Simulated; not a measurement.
Run report: MoS2F, geometry relaxation (part 1 of 3)

MoS2F (slab, 4 atoms in the cell), computed with DFT PBE+D3(BJ), scalar-relativistic, plane waves, PAW, PAW set soft_1, spin-polarised.

The structure derives from an entry of the Crystallography Open Database. The input holds or restrains some coordinates. Forces given for the steps count only the free coordinates. Figures and captions count atoms from 1; the log counts them from 0 in places.

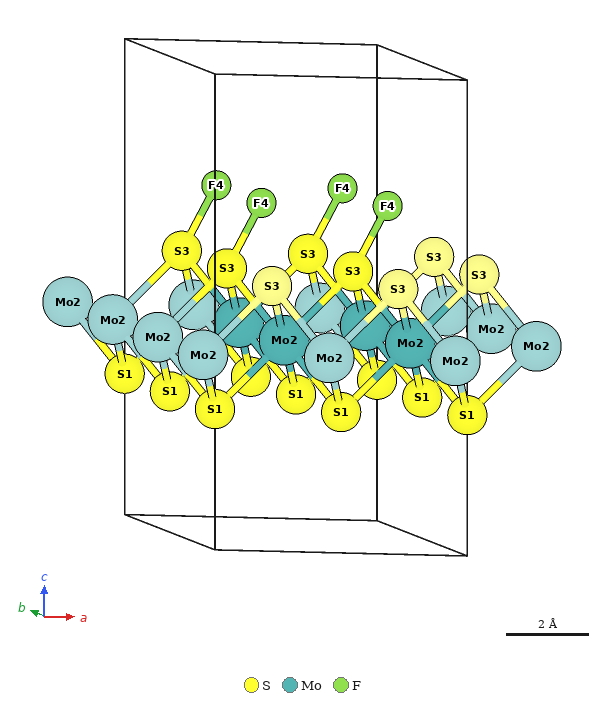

*The input geometry (ball-and-stick view of the 2 × 2 repeat of the cell, with the vacuum cut short, seen slightly off an axis; neighbours outside the cell are drawn fainter; atoms are numbered from 1 in the order of the input). An atom can appear more than once, as a periodic image.*

Input
```yaml
crystal:
  lattice:
    - [3.134659253, 0.0, 0.0]
    - [-1.5673296265, 2.7146945453, 0.0]
    - [0.0, 0.0, 18.7187883246]
  atoms:
    - { symbol: S, position: [0.0, 0.0, 0.213689045] }
    - { symbol: Mo, position: [0.6666666667, 0.3333333333, 0.2996665203] }
    - { symbol: S, position: [0.3333333333, 0.6666666667, 0.3856439957] }
    - { symbol: F, position: [0.6666666667, 0.8333333333, 0.4698185372], spin: 1.0 }
basis:
  ecutwfc: 420
kpoints:
  mp_grid: { grid: [9, 9, 1] }
hamiltonian:
  xc: pbe
  pseudopotentials: { kind: paw, paw: { folder: soft_1 } }
  dispersion: d3bj
scf:
  occupations: { method: gaussian, width: 0.1 }
output:
  forces: true
  eigenvalues: true
  populations: true
  write_density: true
  write_potential: true
  elf: true
  volumetric_format: npy
magnetization:
  spin_polarized: true
relax:
  adjacent_minimum: "off"
  f_tol: 0.025
  max_steps: 16
  constraints: [{ sites: [0, 1, 2] }, { sites: [3], fix: xy }]
efield:
  axis: 3
  dipole_correction: true
  ramp_width: 0.04
```

Run as:
```bash
dft run input.yaml --threads 1 --pin off --max-ram 3072MiB --backend cpu --events-out ev --progress --plain --runs-dir out
```

Log
```
Engine: dft, aarch64-unknown-linux-gnu
Pseudopotentials: kind: paw
Pseudopotential: S, paw, valence charge 6, recommended cutoff 420 eV (normal), [file]
Pseudopotential: Mo, paw, valence charge 14, recommended cutoff 420 eV (normal), [file]
Pseudopotential: F, paw, valence charge 7, recommended cutoff 420 eV (normal), [file]
Functional definition: PBE
  parameter kappa = 0.804
  parameter beta = 0.06672455060314922
  exchange = pbe_x(kappa = kappa, mu = beta*pi^2/3)
  correlation = pbe_c(beta = beta)
Crystal: 4 atoms, lattice volume = 159.290 Å³
Basis set: ecut = 420 eV, 3075 PW (Γ), exchange–correlation on 48×48×256 points (8 copies of the dense FFT grid, shifted against one another)
Bands: 21, of which v1, the nominal top of the filled ones, is band 17 counted from 1 (16 counted from 0)
Symmetry: 2 space group operations
k-points: 25 of 81 (time reversal used)
Non-local potential: S, projectors of the file, l = 0: 2, l = 1: 2, l = 2: 1
Non-local potential: Mo, projectors of the file, l = 0: 3, l = 1: 2, l = 2: 2, l = 3: 1
Non-local potential: F, projectors of the file, l = 0: 2, l = 1: 2, l = 2: 1
PAW form: soft (Blöchl's): semilocal exchange-correlation on the pseudo side does not see the compensation charge
PAW one-centre angular grid: S, 110 points (default); XC on 64 Gauss nodes
PAW one-centre angular grid: Mo, 590 points (default); XC on 64 Gauss nodes
PAW one-centre angular grid: F, 110 points (default); XC on 64 Gauss nodes
Initial density: superposition of atomic densities (neutral atoms: chi_scale 0, normalization atom)
Starting moments: Σ|m| = 1 μB on 1 of 4 sites
Initial wavefunctions: pseudopotential atomic-orbital guess
Functional: x = pbe(κ = 0.804, μ = 0.2195149727645171), c = pbe(β = 0.06672455060314922)
SCF iter   1: F=—  HF=-7569.624734 eV  |F-HF|=—  |Δ(HF+E_count)|=         —  Δρ=4.53e-2 (↑2.79e-2 ↓4.53e-2)  dr2=9.03e0  dr2_m=7.26e-1  M=0.329 μB ∫|m|=0.385 μB  β_m=0.45  ethr=3.10e-3  p=-0.000 e·Å  D=-1.91e-7 V/Å  ΔV_dip=0.00 eV  dr2_dipole=2.04e-1  V_vac-E_F(+/−)=5.53/5.53 eV  ⟨swp⟩=12.1  Hψ=8030  notcnv=0
Mixer restart at iter 1: flushing history
efield: sawtooth ramp at fractional position 0.8218 (placed from the atoms, in the widest stretch of the axis that holds none; the zero of the levels goes with the place), width 0.0400; the density the first Hamiltonian is built on has a dipole p = -0.000 e·Å; the dipole correction subtracts the counter field D = -1.91e-7 V/Å, which shifts the + side's vacuum level by +0.00 eV against the − side's; the planar-averaged density in the ramp window peaks in size at 1.1e-6 e/Å³
preconditioner: auto → LDOS  [metal: Δε(μ)=0.057 eV  Ē_g=8.432 eV  σ=0.100 eV  W_gap=0.31  n_scr=12 (ndim 8)  ℏωp=14.1 eV  f_vac=0.590  D(μ)=2.49/eV (n_scr^D=10)]
spin=Collinear: LDOS preconditioning applied to the charge; magnetization (m = ρ↑ − ρ↓) channel mixes plain (no charge-response kernel on spin).
SCF iter   2: F=—  HF=-7569.425964 eV  |F-HF|=—  |Δ(HF+E_count)|=   1.99e-1  Δρ=2.69e-2 (↑1.91e-2 ↓2.69e-2)  dr2=4.07e0  dr2_m=2.86e-1  M=0.283 μB ∫|m|=0.333 μB  β_m=0.51  ethr=3.10e-3  p=-0.031 e·Å  D=-3.57e-2 V/Å  ΔV_dip=0.67 eV  dr2_dipole=1.18e-1  V_vac-E_F(+/−)=5.92/5.25 eV  ⟨swp⟩=2.1  Hψ=2186  notcnv=0  defer=4
density mixer auto → msr1: a metal under ldos (density of states about μ 0.93 of a free-electron gas's, 12 screened modes)
SCF iter   3: F=—  HF=-7569.426097 eV  |F-HF|=—  |Δ(HF+E_count)|=   1.33e-4  Δρ=5.50e-3 (↑5.50e-3 ↓4.61e-3)  dr2=1.76e-1  dr2_m=1.23e-2  M=0.171 μB ∫|m|=0.205 μB  β_m=0.60  ethr=3.10e-3  p=-0.101 e·Å  D=-1.15e-1 V/Å  ΔV_dip=2.15 eV  dr2_dipole=3.24e-2  V_vac-E_F(+/−)=7.30/5.16 eV  ⟨swp⟩=4.0  Hψ=2576  notcnv=0  defer=4
SCF iter   4: F=—  HF=-7569.445370 eV  |F-HF|=—  |Δ(HF+E_count)|=         —  Δρ=2.34e-3 (↑1.93e-3 ↓2.34e-3)  dr2=1.84e-2  dr2_m=4.48e-3  M=0.109 μB ∫|m|=0.128 μB  β_m=0.60  ethr=5.33e-4  p=-0.128 e·Å  D=-1.46e-1 V/Å  ΔV_dip=2.73 eV  dr2_dipole=4.02e-3  V_vac-E_F(+/−)=7.83/5.10 eV  ⟨swp⟩=2.2  Hψ=1858  notcnv=0  defer=3
SCF iter   5: F=—  HF=-7569.446713 eV  |F-HF|=—  |Δ(HF+E_count)|=   1.34e-3  Δρ=1.22e-3 (↑8.58e-4 ↓1.22e-3)  dr2=3.68e-3  dr2_m=1.18e-3  M=0.088 μB ∫|m|=0.101 μB  β_m=0.80  ethr=5.58e-5  p=-0.134 e·Å  D=-1.52e-1 V/Å  ΔV_dip=2.84 eV  dr2_dipole=9.29e-4  V_vac-E_F(+/−)=7.93/5.09 eV  ⟨swp⟩=2.1  Hψ=1527  notcnv=0  defer=3
SCF iter   6: F=—  HF=-7569.448196 eV  |F-HF|=—  |Δ(HF+E_count)|=   1.48e-3  Δρ=3.96e-4 (↑3.15e-4 ↓3.96e-4)  dr2=9.98e-5  dr2_m=1.72e-4  M=0.052 μB ∫|m|=0.057 μB  β_m=0.89  ethr=1.12e-5  p=-0.135 e·Å  D=-1.54e-1 V/Å  ΔV_dip=2.88 eV  dr2_dipole=4.14e-6  V_vac-E_F(+/−)=7.96/5.08 eV  ⟨swp⟩=2.0  Hψ=1663  notcnv=0  defer=3
SCF iter   7: F=—  HF=-7569.448380 eV  |F-HF|=—  |Δ(HF+E_count)|=   1.83e-4  Δρ=2.19e-4 (↑2.19e-4 ↓1.84e-4)  dr2=2.11e-5  dr2_m=5.45e-5  M=0.033 μB ∫|m|=0.036 μB  β_m=0.95  ethr=3.02e-7  p=-0.135 e·Å  D=-1.53e-1 V/Å  ΔV_dip=2.87 eV  dr2_dipole=2.80e-6  V_vac-E_F(+/−)=7.95/5.08 eV  ⟨swp⟩=3.4  Hψ=2430  notcnv=0  defer=3
SCF iter   8: F=—  HF=-7569.448443 eV  |F-HF|=—  |Δ(HF+E_count)|=   6.29e-5  Δρ=1.51e-4 (↑1.13e-4 ↓1.51e-4)  dr2=1.54e-5  dr2_m=2.33e-5  M=0.022 μB ∫|m|=0.024 μB  β_m=0.97  ethr=6.38e-8  p=-0.135 e·Å  D=-1.53e-1 V/Å  ΔV_dip=2.87 eV  dr2_dipole=3.82e-9  V_vac-E_F(+/−)=7.95/5.08 eV  ⟨swp⟩=2.8  Hψ=2181  notcnv=0  defer=3
SCF iter   9: F=—  HF=-7569.448489 eV  |F-HF|=—  |Δ(HF+E_count)|=   4.61e-5  Δρ=4.08e-5 (↑4.08e-5 ↓3.36e-5)  dr2=5.12e-6  dr2_m=1.15e-6  M=0.005 μB ∫|m|=0.005 μB  β_m=0.92  ethr=4.66e-8  p=-0.135 e·Å  D=-1.53e-1 V/Å  ΔV_dip=2.87 eV  dr2_dipole=4.18e-7  V_vac-E_F(+/−)=7.95/5.08 eV  ⟨swp⟩=3.2  Hψ=2350  notcnv=0  defer=3
SCF iter  10: F=—  HF=-7569.448491 eV  |F-HF|=—  |Δ(HF+E_count)|=   1.53e-6  Δρ=1.66e-5 (↑1.66e-5 ↓1.41e-5)  dr2=1.30e-6  dr2_m=1.58e-7  M=0.001 μB ∫|m|=0.002 μB  β_m=0.84  ethr=1.55e-8  p=-0.135 e·Å  D=-1.53e-1 V/Å  ΔV_dip=2.87 eV  dr2_dipole=1.06e-8  V_vac-E_F(+/−)=7.95/5.08 eV  ⟨swp⟩=2.5  Hψ=2214  notcnv=0  defer=3
SCF iter  11: F=—  HF=-7569.448491 eV  |F-HF|=—  |Δ(HF+E_count)|=   6.32e-7  Δρ=4.88e-6 (↑4.48e-6 ↓4.88e-6)  dr2=8.28e-8  dr2_m=1.78e-8  M=0.000 μB ∫|m|=0.000 μB  β_m=0.87  ethr=3.95e-9  p=-0.135 e·Å  D=-1.53e-1 V/Å  ΔV_dip=2.87 eV  dr2_dipole=8.46e-10  V_vac-E_F(+/−)=7.95/5.08 eV  ⟨swp⟩=2.8  Hψ=2138  notcnv=0  defer=3
SCF iter  12: F=-7569.448492 eV  HF=-7569.448491 eV  |F-HF|=5.36e-8  |Δ(HF+E_count)|=   2.83e-7  Δρ=1.69e-6 (↑1.69e-6 ↓1.63e-6)  dr2=1.54e-8  dr2_m=1.50e-9  M=0.000 μB ∫|m|=0.000 μB  ethr=2.51e-10  p=-0.135 e·Å  D=-1.53e-1 V/Å  ΔV_dip=2.87 eV  dr2_dipole=3.41e-9  V_vac-E_F(+/−)=7.95/5.08 eV  ⟨swp⟩=11.5  Hψ=10067  notcnv=0
WARN: the starting moments were not kept: the SCF closed with an absolute magnetisation of 8.5e-5 μB, where they sum to 1 μB in size (1 site). That is at most 0.1 of that sum. Measured as dr2_m measures the in/out step, that magnetisation stands 1.0e-9 eV from none, at or under the dr2_threshold of 1.6e-5 eV: it is no larger than a step whose dr2_m would equal this threshold. The system may hold no moment; this SCF shows only that its start led to no more than that. To try another start: raise the starting moments (crystal.atoms[].spin, magnetization.per_species, magnetization.initial_magnetization, or on a non-collinear deck that types none of these the spinor_matrix: blocks that start its atoms; where the total moment is fixed, keep their sum and leave initial_magnetization as it is; typed ones take the place of any that the run laid by itself, positive ones on a crystal's lanthanoids without a Hubbard term where scf.initial_density.shell_occupations: [] is typed) or, if the notice of its spin-set hold's release reads "site moments contracting" or "site moments show no strong build", lengthen the hold (scf.mixing.spin_hold: { on: { confirm: 4 } }). Each may lead to a state that holds a moment. A second SCF, from the converged charge density, with the starting moments and any scf.initial_density.shell_occupations laid on it anew, would have followed, and was not run: the deck does not ask for one (magnetization.retry_lost_moments is false, the default). To let it run, set magnetization.retry_lost_moments: true and run the deck again, where that key's refused combinations let it; where memory then withholds it, that run's warning says so.
SCF 1 converged in 12 iterations: F = -7569.448492 eV  dr2 = 1.54e-8
  greatest PAW one-centre occupation: 0.999 electrons in one spin orbital (limit 2), on the Mo atom at site 1 (counted from 0), in its partial waves of l = 0
relax step   1: F+E_penalty+E_count = -7569.44849152 eV  Δ(F+E_penalty+E_count) = +0.000e0 eV  max|allowed force component| = 9.133e-1 eV/Å  Δτ_max = 0.0000 Å  (12 SCF iters, dr2 threshold 1.56e-5 eV, accepted)
Initial density: handed on by an earlier stage of this run
Starting moments: Σ|m| = 1 μB on 1 of 4 sites; this step starts from the density that it was given
Initial wavefunctions: those handed on with the density
iter 1 solved again at ethr=7.25e-5 eV; its pass at ethr=3.10e-3 eV (dr2=2.39e-2 eV) is discarded
SCF iter   1: F=—  HF=-7569.470641 eV  |F-HF|=—  |Δ(HF+E_count)|=         —  Δρ=3.05e-3 (↑2.27e-3 ↓3.05e-3)  dr2=2.19e-2  dr2_m=5.42e-3  M=0.002 μB ∫|m|=0.009 μB  β_m=0.30  ethr=7.25e-5  p=-0.135 e·Å  D=-1.53e-1 V/Å  ΔV_dip=2.87 eV  dr2_dipole=6.30e-3  V_vac-E_F(+/−)=7.92/5.05 eV  ⟨swp⟩=2.0  Hψ=3554  notcnv=0  defer=2
efield: sawtooth ramp at fractional position 0.8218 (handed on by an earlier solve), width 0.0400; the density the first Hamiltonian is built on has a dipole p = -0.135 e·Å; the dipole correction subtracts the counter field D = -1.53e-1 V/Å, which shifts the + side's vacuum level by +2.87 eV against the − side's; the planar-averaged density in the ramp window peaks in size at 3.8e-6 e/Å³
preconditioner: auto → LDOS  [metal: Δε(μ)=0.062 eV  Ē_g=7.763 eV  σ=0.100 eV  W_gap=0.33  n_scr=12 (ndim 8)  ℏωp=14.1 eV  f_vac=0.597  D(μ)=2.88/eV (n_scr^D=10)]
spin=Collinear: LDOS preconditioning applied to the charge; magnetization (m = ρ↑ − ρ↓) channel mixes plain (no charge-response kernel on spin).
SCF iter   2: F=—  HF=-7569.470979 eV  |F-HF|=—  |Δ(HF+E_count)|=   3.38e-4  Δρ=2.09e-3 (↑1.66e-3 ↓2.09e-3)  dr2=1.26e-2  dr2_m=2.88e-3  M=0.002 μB ∫|m|=0.007 μB  β_m=0.64  ethr=6.63e-5  p=-0.132 e·Å  D=-1.50e-1 V/Å  ΔV_dip=2.81 eV  dr2_dipole=3.72e-3  V_vac-E_F(+/−)=7.87/5.06 eV  ⟨swp⟩=1.1  Hψ=1056  notcnv=0  defer=2
density mixer auto → msr1: a metal under ldos (density of states about μ 1.01 of a free-electron gas's, 12 screened modes)
SCF iter   3: F=—  HF=-7569.471415 eV  |F-HF|=—  |Δ(HF+E_count)|=   4.36e-4  Δρ=2.74e-4 (↑2.74e-4 ↓2.17e-4)  dr2=2.92e-4  dr2_m=3.81e-6  M=0.001 μB ∫|m|=0.001 μB  β_m=0.74  ethr=3.83e-5  p=-0.125 e·Å  D=-1.42e-1 V/Å  ΔV_dip=2.65 eV  dr2_dipole=2.55e-5  V_vac-E_F(+/−)=7.73/5.08 eV  ⟨swp⟩=2.0  Hψ=1403  notcnv=0  defer=2
SCF iter   4: F=—  HF=-7569.471613 eV  |F-HF|=—  |Δ(HF+E_count)|=   1.98e-4  Δρ=1.03e-4 (↑9.55e-5 ↓1.03e-4)  dr2=4.14e-5  dr2_m=3.07e-7  M=0.001 μB ∫|m|=0.001 μB  β_m=0.64  ethr=8.86e-7  p=-0.125 e·Å  D=-1.42e-1 V/Å  ΔV_dip=2.66 eV  dr2_dipole=5.09e-6  V_vac-E_F(+/−)=7.74/5.08 eV  ⟨swp⟩=2.9  Hψ=1872  notcnv=0  defer=2
iter 5 did not close the SCF: its close was put off for a magnetic moment that had not settled (scf_convergence_deferred on its scf_iter line)
SCF iter   5: F=-7569.471639 eV  HF=-7569.471631 eV  |F-HF|=7.62e-6  |Δ(HF+E_count)|=   1.80e-5  Δρ=3.37e-5 (↑3.37e-5 ↓2.90e-5)  dr2=8.78e-6  dr2_m=3.68e-7  M=0.001 μB ∫|m|=0.001 μB  β_m=0.82  ethr=1.25e-7  p=-0.125 e·Å  D=-1.42e-1 V/Å  ΔV_dip=2.65 eV  dr2_dipole=2.51e-6  V_vac-E_F(+/−)=7.73/5.08 eV  ⟨swp⟩=15.5  Hψ=11849  notcnv=0
SCF iter   6: F=-7569.471647 eV  HF=-7569.471647 eV  |F-HF|=1.24e-7  |Δ(HF+E_count)|=   1.60e-5  Δρ=1.10e-5 (↑8.53e-6 ↓1.10e-5)  dr2=5.16e-7  dr2_m=1.68e-8  M=0.000 μB ∫|m|=0.000 μB  ethr=2.66e-8  p=-0.124 e·Å  D=-1.41e-1 V/Å  ΔV_dip=2.64 eV  dr2_dipole=2.12e-9  V_vac-E_F(+/−)=7.72/5.08 eV  ⟨swp⟩=12.1  Hψ=10303  notcnv=0
the starting moments were not kept: the SCF closed with an absolute magnetisation of 3.9e-4 μB, where they sum to 1 μB in size (1 site). That is at most 0.1 of that sum. Measured as dr2_m measures the in/out step, that magnetisation stands 3.1e-8 eV from none, at or under the dr2_threshold of 5.2e-5 eV: it is no larger than a step whose dr2_m would equal this threshold.
SCF 2 converged in 6 iterations: F = -7569.471647 eV  dr2 = 5.16e-7
relax step   2: F+E_penalty+E_count = -7569.47164692 eV  Δ(F+E_penalty+E_count) = -2.316e-2 eV  max|allowed force component| = 6.672e-1 eV/Å  Δτ_max = 0.0292 Å  (6 SCF iters, dr2 threshold 5.21e-5 eV, accepted)
```

Timing: the PBE+D3(BJ) relaxation behind this (4 atoms in its input) took 2.7 min of wall time on one thread of Arm Neoverse N1, with a peak memory of 0.47 GiB. The host was shared with other jobs. The program was a development build.
